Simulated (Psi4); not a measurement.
# C3H6O (propylene oxide): TPSSh/def2-SVP

Aim: the energy change on altering one bond length of C3H6O (propylene oxide) at TPSSh/def2-SVP, from 2 runs. 

The results are computed with Psi4 1.11.

2 further runs of the same task are left out: 2 set aside as unsound or not needed.

**What was measured.**

From NIST CCCBDB, for the gas: dipole moment 2.01 D.

How close the calculation comes is told below.

**1. The system as given**

The species is C3H6O (10 atoms), meant as a singlet with charge 0. As SMILES, `CC1CO1`. The shape is that of a PBE0-D4/def2-TZVP optimisation.

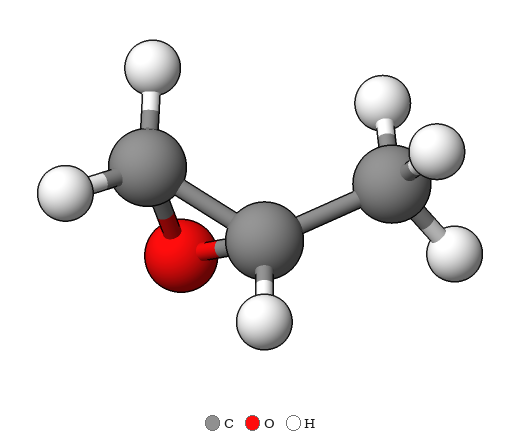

Viewed from a chosen angle; carbon grey, oxygen red, hydrogen white.

**2. A single-point energy at TPSSh/def2-SVP**

input.in

```
memory 1600 MB

molecule system {
  0 1
  C
  C 1 r2
  C 2 r3 1 a3
  O 3 r4 2 a4 1 d4
  H 1 r5 2 a5 4 d5
  H 1 r6 5 a6 2 d6
  H 1 r7 5 a7 6 d7
  H 2 r8 4 a8 3 d8
  H 3 r9 4 a9 2 d9
  H 3 r10 9 a10 4 d10

  r2 = 1.495183
  r3 = 1.458886
  a3 = 122.20106
  r4 = 1.418226
  a4 = 59.13745
  d4 = 103.93334
  r5 = 1.091447
  a5 = 110.5205
  d5 = 43.24521
  r6 = 1.093153
  a6 = 108.69779
  d6 = -121.49635
  r7 = 1.092782
  a7 = 108.30038
  d7 = -117.09148
  r8 = 1.089949
  a8 = 113.33883
  d8 = 108.58394
  r9 = 1.088005
  a9 = 115.27681
  d9 = 110.06305
  r10 = 1.087276
  a10 = 115.4942
  d10 = -138.57538
  symmetry c1
  no_reorient
  no_com
}

set basis def2-SVP
set puream true
set e_convergence 1e-09
set d_convergence 1e-08
set scf_type pk
set dft_radial_points 99
set dft_spherical_points 590

e, wfn = energy('tpssh', return_wfn=True)
oeprop(wfn, 'MULLIKEN_CHARGES', 'LOWDIN_CHARGES', 'MAYER_INDICES', title='TPSSH')
```

Started as:

```bash
$ psi4 -i input.in -o input.out -n 1
```

input.out, shortened:

```text
[...]
  Running in c1 symmetry.
[...]
  Nuclear repulsion =  125.391482930400130
[...]
  Multiplicity = 1
[...]
  Nalpha       = 16
  Nbeta        = 16
[...]
    Number of basis functions: 86
[...]
   @RKS iter   1:  -192.71400637979198   -9.07741e-02   8.16427e-03 DIIS/ADIIS
[...]
   @RKS iter  11:  -192.98186479873041   -4.97380e-12   4.58195e-09 DIIS
[...]
    Orbital Energies [Eh]
    ---------------------
    Doubly Occupied:
       1A    -19.061203     2A    -10.173886     3A    -10.169812
       4A    -10.125873     5A     -1.039883     6A     -0.720700
       7A     -0.631366     8A     -0.572019     9A     -0.489815
      10A     -0.450035    11A     -0.411155    12A     -0.387563
      13A     -0.359861    14A     -0.351824    15A     -0.283701
      16A     -0.245321
[...]
  @RKS Final Energy:  -192.98186479873041
   => Energetics <=
    Nuclear Repulsion Energy =            125.3914829304001302
    One-Electron Energy =                -508.9618628086022341
    Two-Electron Energy =                 215.1324342056520322
    DFT Exchange-Correlation Energy =     -24.5439191261803167
    Empirical Dispersion Energy =           0.0000000000000000
    VV10 Nonlocal Energy =                  0.0000000000000000
    Total Energy =                       -192.9818647987304132
[...]
 Multipole Moments:
 ------------------------------------------------------------------------------------
     Multipole            Electronic (a.u.)      Nuclear  (a.u.)        Total (a.u.)
 ------------------------------------------------------------------------------------
 L = 1.  Multiply by 2.5417464519 to convert [e a0] to [Debye]
 Dipole X            :          1.8374804           -2.5460985           -0.7086181
 Dipole Y            :         -0.0718598            0.0130041           -0.0588557
 Dipole Z            :          2.5378751           -2.7840482           -0.2461731
 Magnitude           :                                                    0.7524658
[...]
  Mulliken Charges: (a.u.)
   Center  Symbol    Alpha    Beta     Spin     Total
       1     C     2.97075  2.97075  0.00000  0.05851
       2     C     3.02294  3.02294  0.00000 -0.04588
       3     C     2.92571  2.92571  0.00000  0.14858
       4     O     4.17527  4.17527  0.00000 -0.35053
       5     H     0.48972  0.48972  0.00000  0.02056
       6     H     0.48476  0.48476  0.00000  0.03047
       7     H     0.48141  0.48141  0.00000  0.03717
       8     H     0.48404  0.48404  0.00000  0.03192
       9     H     0.48422  0.48422  0.00000  0.03157
      10     H     0.48119  0.48119  0.00000  0.03763
[...]
```

It took 32 s on 1 thread of AMD EPYC 9R45 (Zen 5), shared host; peak memory 0.94 GiB.

**3. The distorted shape: energy and gradient at TPSSh/def2-SVP**

calc.dat

```
memory 1.6 GB

molecule geom {
  C     -0.624233     0.478879    -1.401958
  C     -0.386233    -0.158121    -0.070358
  C     -1.381833    -0.126721     0.995542
  O     -1.165633    -1.305021     0.236442
  H     -1.693633     0.538379    -1.611958
  H     -0.205933     1.488579    -1.424658
  H     -0.150033    -0.100921    -2.197658
  H      1.492600    -0.328400     0.468200
  H     -2.331333     0.373479     0.816642
  H     -1.069033    -0.178921     2.035542
  symmetry c1
}

set {
  basis                def2-SVP
  puream               true
  e_convergence        1e-09
  d_convergence        1e-08
  scf_type             pk
  dft_radial_points    99
  dft_spherical_points 590
}

E, wfn = gradient("tpssh", return_wfn=True)
oeprop(wfn, "MAYER_INDICES", "WIBERG_LOWDIN_INDICES", "LOWDIN_CHARGES", title="TPSSH")
```

Started as:

```bash
$ psi4 -n 1 calc.dat calc.out
```

calc.out, shortened:

```text
[...]
  Running in c1 symmetry.
[...]
  Nuclear repulsion =  122.659900113062648
[...]
  Multiplicity = 1
[...]
  Nalpha       = 16
  Nbeta        = 16
[...]
    Number of basis functions: 86
[...]
   @RKS iter   1:  -192.49551595911910   -8.06852e-02   8.96972e-03 DIIS/ADIIS
[...]
   @RKS iter  12:  -192.86487209602802   -1.03540e-10   7.20800e-09 DIIS
[...]
  @RKS Final Energy:  -192.86487209602802
   => Energetics <=
    Nuclear Repulsion Energy =            122.6599001130626476
    One-Electron Energy =                -503.0286313551693524
    Two-Electron Energy =                 211.8748231682688186
    DFT Exchange-Correlation Energy =     -24.3709640221901367
    Empirical Dispersion Energy =           0.0000000000000000
    VV10 Nonlocal Energy =                  0.0000000000000000
    Total Energy =                       -192.8648720960280230
[...]
 Multipole Moments:
 ------------------------------------------------------------------------------------
     Multipole            Electronic (a.u.)      Nuclear  (a.u.)        Total (a.u.)
 ------------------------------------------------------------------------------------
 L = 1.  Multiply by 2.5417464519 to convert [e a0] to [Debye]
 Dipole X            :         -1.7013213            1.2640935           -0.4372278
 Dipole Y            :         -2.5704120            3.2974174            0.7270054
 Dipole Z            :          1.3002939           -1.4178830           -0.1175891
 Magnitude           :                                                    0.8564650
[...]
  -Total Gradient:
     Atom            X                  Y                   Z
    ------   -----------------  -----------------  -----------------
       1       -0.019698792258     0.001542285742     0.001386295247
       2       -0.026521967265     0.024675400840    -0.019916895845
       3       -0.009368248694    -0.005488307354    -0.011181733607
       4       -0.018154413722    -0.008416850274     0.013911537336
       5        0.007535061343     0.001371731783    -0.001999032765
       6       -0.002249262719    -0.004426781992    -0.000242795346
       7       -0.001778593683     0.002464795418     0.004390122884
       8        0.064906046948    -0.007823652585     0.019474892765
       9        0.007027750692    -0.003595928350     0.000489494098
      10       -0.001690813195    -0.000301947338    -0.006309203567
[...]
```

Run time: 38 s. Hardware: 1 thread of AMD EPYC 9R45 (Zen 5), shared host; peak memory 0.94 GiB.

**4. What came out**

Level: TPSSh/def2-SVP.

| quantity | value |
| --- | --- |
| first shape: total energy | -192.98186 Eh |
| first shape: dipole moment | 1.91 D |
| first shape: HOMO energy | -6.68 eV |
| first shape: LUMO energy | 1.94 eV |
| first shape: HOMO–LUMO gap | 8.61 eV |
| distorted shape: total energy | -192.86487 Eh |
| distorted shape: dipole moment | 2.18 D |
| distorted shape: HOMO energy | -6.66 eV |
| distorted shape: LUMO energy | -1.99 eV |
| distorted shape: HOMO–LUMO gap | 4.68 eV |
| distorted shape: largest force on an atom | 3.508 eV/Å |
| energy change with the C2–H8 bond stretched from 1.090 to 1.962 Å | 3.184 eV |

In words: With the C2–H8 bond stretched from 1.090 to 1.962 Å the energy rises by 3.18 eV (307 kJ/mol). The first shape isn't relaxed at this level, so the change isn't measured from a minimum. A restricted reference can't describe the breaking bond well at this length. Mulliken charges (first shape) run from -0.35 on O4 to +0.15 on C3. The measured dipole moment is 2.01 D (NIST CCCBDB); the computed value is 0.10 D (5 %) too low.
